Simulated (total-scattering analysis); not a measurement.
# Pair distribution function of liquid (Na₀.₅₂,Rb₀.₂₉,K₀.₁₈)I

512 atoms of liquid (Na₀.₅₂,Rb₀.₂₉,K₀.₁₈)I at 1540 K were simulated by classical molecular dynamics, Lennard-Jones and Coulomb ion parameters for SPC/E (Joung and Cheatham, J. Phys. Chem. B 112, 9020 (2008)), full charges. The density is 1.92 g/cm³. All curves are averages over 5.2 ps.

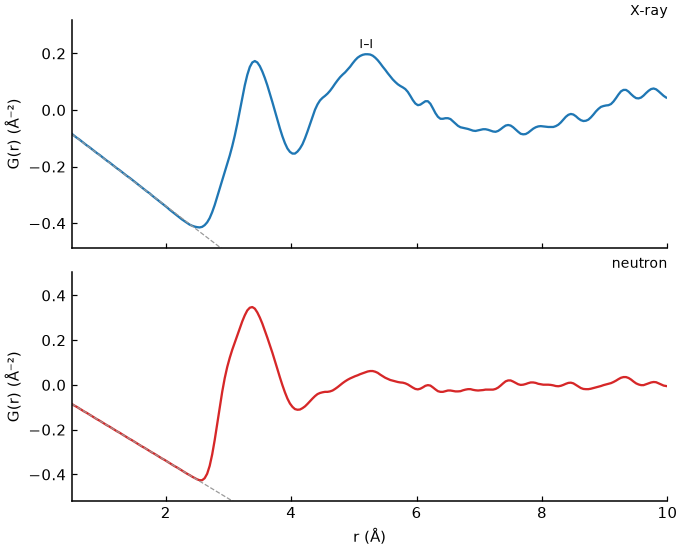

In the X-ray curve the peak at 5.20 Å comes mainly from I–I pairs. X-rays bring out I–I (53 % of their weight at Q = 0, 28 % for neutrons), neutrons Na–I (20 % against 11 %). At small r no two atoms meet, and G(r) follows −4πρ₀r (dashed) with ρ₀ = 0.0135 atoms per Å³. Measured curves are checked by that slope. The curves include the broadening of a measurement up to Q = 25 Å⁻¹ with a Lorch window.

Cost of the run (LAMMPS, dynamics of 58500 steps in all, K47Rb75Na134I256, 512 atoms): 77 s of wall time on 1 thread of Intel Xeon 6975P-C (Granite Rapids), shared host.
